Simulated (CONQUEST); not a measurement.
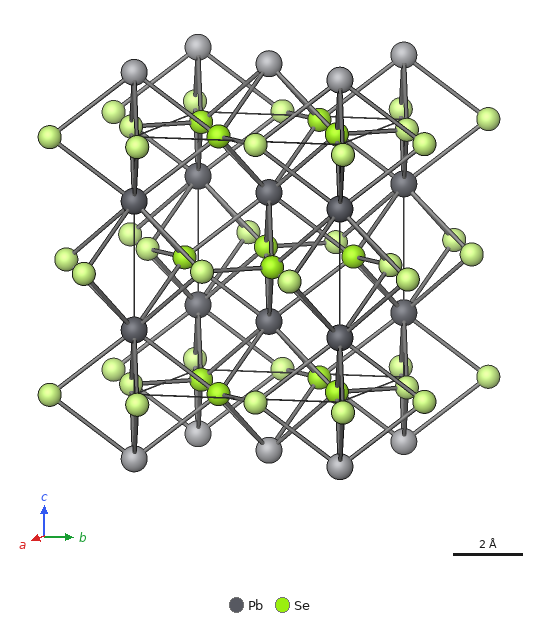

Figure 1. The structure as given in the input (ball-and-stick view of the cell of the calculation, seen slightly off an axis; neighbours outside the cell are drawn fainter). Near neighbours in the crystal (not all of them lie inside the picture): Pb has 8 Se at 3.12 Å; Se has 4 Pb at 3.12 Å and 1 Se at 2.31 Å.

## PbSe2: density-of-states run

The run: density-of-states run of PbSe2 (I4/mcm, 12 atoms in the cell). Method and program: Kohn-Sham DFT of a periodic cell, LDA, PseudoDojo NC LDA, no spin polarisation (CONQUEST 1.3).

The structure derives from a Materials Project entry. It belongs to a series of runs on one base structure; here: volume scaled by 0.92.

The input
```
IO.Title PbSe2
IO.Coordinates coords.dat
IO.FractionalAtomicCoords T
IO.Iprint 2
IO.Iprint_init 1
General.NumberOfSpecies 2
General.PseudopotentialType hamann
AtomMove.TypeOfRun static
AtomMove.FullStress T
Grid.GridCutoff 80
DM.SolutionMethod diagon
Diag.MPMesh T
Diag.GammaCentred T
Diag.MPMeshX 3
Diag.MPMeshY 3
Diag.MPMeshZ 3
Diag.kT 0.00367493
minE.SCTolerance 1e-6
SC.MaxIters 100
IO.AtomChargeOutput T
IO.writeDOS T
IO.write_proj_DOS T
%block ChemicalSpeciesLabel
1 207.200 Pb
2 78.960 Se
%endblock
```

Launched with:
```bash
Conquest, then PostProcessCQ with the Process lines added to Conquest_input
```

What the program printed
```
Simulation cell dimensions:    11.9047 a0 x    11.9047 a0 x    14.3439 a0

      Atomic coordinates (a0)
         Atom         X         Y         Z  Species
            1    0.0000    0.0000   10.7579        1
            2    5.9524    5.9524    3.5860        1
            3    0.0000    0.0000    3.5860        1
            4    5.9524    5.9524   10.7579        1
            5    4.4069    1.5454    0.0000        2
            6   10.3593    7.4978    7.1720        2
            7    1.5454    4.4069    7.1720        2
            8    7.4978   10.3593    0.0000        2
            9    4.4069   10.3593    7.1720        2
           10   10.3593    4.4069    0.0000        2
           11    1.5454    7.4978    0.0000        2
           12    7.4978    1.5454    7.1720        2

         Monkhorst-Pack mesh:   3 x   3 x   3 gamma-centred
        This calculation includes non-local pseudopotentials,
         with a maximum core radius of      7.45175116

    Job title: PbSe2
    Job to be run: static calculation

    Ground state search:
      Support functions represented with PAO basis
      1:1 PAO to SF mapping
      Non-spin-polarised electrons
      Solving for the K matrix using diagonalisation
      Using Fermi-Dirac smearing

    Integration grid size:     48 x   48 x   60

    Integration grid spacing:  0.248 a0 x 0.248 a0 x 0.239 a0

    Number of species:  2
    --------------------------------------------------------
    |   #  mass (au)  Charge (e)  SF Rad (a0)  NSF  Label  |
    --------------------------------------------------------
    |   1    207.200      14.000        7.936   14  Pb     |
    |   2     78.960      16.000        6.696   14  Se     |
    --------------------------------------------------------
          SCF tolerance:                 0.00000100
          SCF iterations:               100

    LibXC version:  6. 2. 2
    Using the LDA functional Slater exchange
    Using the LDA functional Perdew & Wang

           radial cut-off to be used is taken to be max PAO cut-off radius for this species:    7.451751

           greatest ang. mom. for making density from PAOs:  2

           radial cut-off to be used is taken to be max PAO cut-off radius for this species:    6.366323

           greatest ang. mom. for making density from PAOs:  2
    Minimum blocs/proc is     2160. Maximum blocs/proc is     2160
    set_atom_dens: In set_atomic_density, electrons :     184.000000000000
 matrix_size & matrix_size_padH =          168         168

    Screened ion int: energy:    -952.182704890216 Ha

    new_SC_potl: Starting.  Tolerance:  0.10000E-05

    PulayMixSC: Starting Pulay mixing, A_up =  0.500 A_dn =  0.500
    PulayMixSC: Spin non-polarised calculation.
          Harris-Foulkes Energy            :     -1250.482352942221269 Ha
          GroundState Energy (E-(1/2)TS)   :     -1250.482708016676270 Ha
          Free Energy (E-TS)               :     -1250.483063091131271 Ha
          DFT Total Energy                 :     -1250.384016691841225 Ha
          Total number of electrons        :       183.999999999988120
    PulayMixSC: Pulay iteration     1 residual:              0.81171E-03
          Harris-Foulkes Energy            :     -1250.424655998928756 Ha
          GroundState Energy (E-(1/2)TS)   :     -1250.425302905778608 Ha
          Free Energy (E-TS)               :     -1250.425949812628687 Ha
          DFT Total Energy                 :     -1250.415217025430820 Ha
          Total number of electrons        :       184.000092552117508
    PulayMixSC: Pulay iteration     2 residual:              0.30269E-03
          Harris-Foulkes Energy            :     -1250.417734379232115 Ha
          GroundState Energy (E-(1/2)TS)   :     -1250.418416422050768 Ha
          Free Energy (E-TS)               :     -1250.419098464869649 Ha
          DFT Total Energy                 :     -1250.416640772025630 Ha
          Total number of electrons        :       184.000162499670012
    PulayMixSC: Pulay iteration     3 residual:              0.92242E-04
          Harris-Foulkes Energy            :     -1250.416965564442535 Ha
          GroundState Energy (E-(1/2)TS)   :     -1250.417708696650834 Ha
          Free Energy (E-TS)               :     -1250.418451828858906 Ha
          DFT Total Energy                 :     -1250.416925153674129 Ha
          Total number of electrons        :       184.000187172232216
    PulayMixSC: Pulay iteration     4 residual:              0.18523E-04
          Harris-Foulkes Energy            :     -1250.416950289487204 Ha
          GroundState Energy (E-(1/2)TS)   :     -1250.417690529877973 Ha
          Free Energy (E-TS)               :     -1250.418430770268969 Ha
          DFT Total Energy                 :     -1250.416949387788009 Ha
          Total number of electrons        :       184.000193283432196
    PulayMixSC: Pulay iteration     5 residual:              0.40900E-05
          Harris-Foulkes Energy            :     -1250.416947854483396 Ha
          GroundState Energy (E-(1/2)TS)   :     -1250.417689079095680 Ha
          Free Energy (E-TS)               :     -1250.418430303708192 Ha
          DFT Total Energy                 :     -1250.416947803766789 Ha
          Total number of electrons        :       184.000193607111441
    PulayMixSC: Pulay iteration     6 residual:              0.65949E-06
    PulayMixSC: Reached SCF tolerance of  0.65949E-06 after      6 iterations
      | Number of electrons      =       184.000194
      |* band energy as 2Tr[K.H] =      -212.346459009309797 Ha
      |  screened ion-ion energy =      -952.182704890215746 Ha
      |  Ha correction           =         3.030886279882289 Ha
      |  XC correction           =       -88.918633689578144 Ha
      | GS Energy as E-(1/2)TS   =     -1250.417689079095680 Ha
      | Free Energy as E-TS      =     -1250.418430303708192 Ha
      |* Harris-Foulkes energy   =     -1250.416947854483396 Ha
      |* DFT total energy        =     -1250.416947803766789 Ha
      |  estimated accuracy      =        -0.000000050716608 Ha
    get_E_and_F: Change in energy during last step of electronic optimisation:  0.24350E-05

    BIBLIOGRAPHY: Please consider citing the following references in the conquest.bib file

    CONQUEST:         Bowler2002pt, Miyazaki2004, Nakata2020
    Basis:            Bowler2019
    DM:               Bowler:2006xr
    Pseudopotentials: Hamann2013, Bowler2019
    XC references from LibXC:
      P. A. M. Dirac.,  Math. Proc. Cambridge Philos. Soc. 26, 376 (1930)
```

File coords.dat
```
   11.9047387684     0.0000000000     0.0000000000
    0.0000000000    11.9047387684     0.0000000000
    0.0000000000     0.0000000000    14.3439000445
12
  0.0000000000   0.0000000000   0.7500000000 1 T T T
  0.5000000000   0.5000000000   0.2500000000 1 T T T
  0.0000000000   0.0000000000   0.2500000000 1 T T T
  0.5000000000   0.5000000000   0.7500000000 1 T T T
  0.3701832650   0.1298167350   0.0000000000 2 T T T
  0.8701832650   0.6298167350   0.5000000000 2 T T T
  0.1298167350   0.3701832650   0.5000000000 2 T T T
  0.6298167350   0.8701832650   0.0000000000 2 T T T
  0.3701832650   0.8701832650   0.5000000000 2 T T T
  0.8701832650   0.3701832650   0.0000000000 2 T T T
  0.1298167350   0.6298167350   0.0000000000 2 T T T
  0.6298167350   0.1298167350   0.5000000000 2 T T T
```

File PostProcessCQ.log
```
CONQUEST charge density conversion and STM image simulation

D. R. Bowler (UCL) and A. Nakata (NIMS)

  Creating projected density of states (pDOS); also generating DOS

  Calculating density of states (DOS)
    Reading k-points from eigenvalues file, not setting from input file
    Fermi level:     -0.14730 Ha   (=    -4.008 eV)
  Reading bands between   -0.100E+13Ha and    0.100E+13Ha
  Bands     1 to   168 were written out by CONQUEST
  DOS lower limit set by user:     -0.59730 Ha
  DOS upper limit set by user:      0.20270 Ha
  Sigma set by user:     0.003000 Ha
  Dividing DOS into   501 bins of width     0.001648 Ha
 iDOS_low is    64.888888908398698
  DOS between      -0.609 Ha and Ef integrates to       54.172 electrons
  DOS between      -0.609 Ha and       0.215 Ha integrates to      107.964 electrons

  Calculating projected density of states (DOS)
    Resolving in l
    Producing pDOS for all atoms in cell
  Opening block file: hilbert_make_blk.dat
  Original run on        1 processors
  Results of integrating pDOS between      -0.609 and       0.215 Ha (electrons per atom).
       Atom       Total        l=0        l=1        l=2
          1       3.542      1.832      1.438      0.272
          2       3.542      1.832      1.438      0.272
          3       3.542      1.832      1.438      0.272
          4       3.542      1.832      1.438      0.272
          5       5.001      0.825      4.017      0.158
          6       5.001      0.825      4.017      0.158
          7       5.001      0.825      4.017      0.158
          8       5.001      0.825      4.017      0.158
          9       5.001      0.825      4.017      0.158
         10       5.001      0.825      4.017      0.158
         11       5.001      0.825      4.017      0.158
         12       5.001      0.825      4.017      0.158
  Integrated pDOS:      54.172 electrons
```

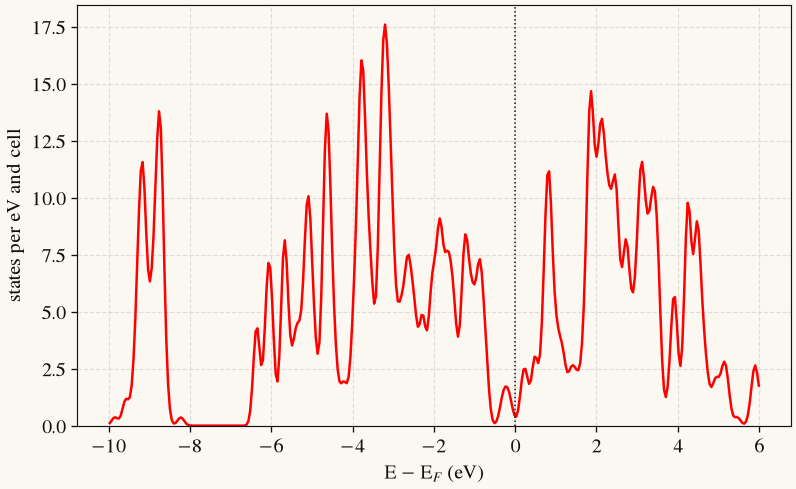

Figure 2. Density of states from the levels on the mesh of the run, whose fine structure reflects that mesh, with energies from the Fermi level of the run. At the top of the window the curve may fall because the computed bands end.

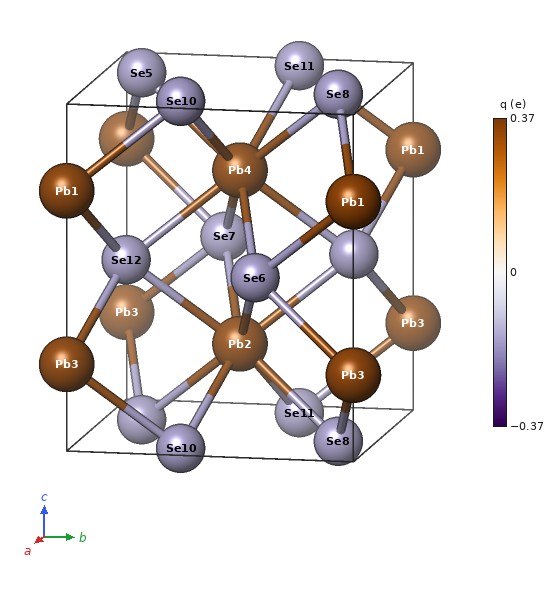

Figure 3. Mulliken charges, as the colour of each atom (ball-and-stick view of the cell of the calculation, seen slightly off an axis; atoms are numbered from 1 in the order of the input). By element: Pb +0.35 and Se −0.18 e.

Summary

- outcome: converged
- space group (tolerance 0.01 Å): I4/mcm (140)
- electrons treated: 184
- free energy: −34025.6189 eV
- Fermi energy of the self-consistent step: −4.008 eV
- gap on the k-point mesh: 0.28 eV
- hardware: 1 thread of Intel Xeon @ 2.50GHz (Skylake/Cascade Lake), 64 GiB of memory available, shared host
- wall time: 33 s
- peak memory: 0.62 GiB

Notes

Points of doubt noted for this run: small atomic basis. Spin–orbit coupling is left out, which matters for Pb.
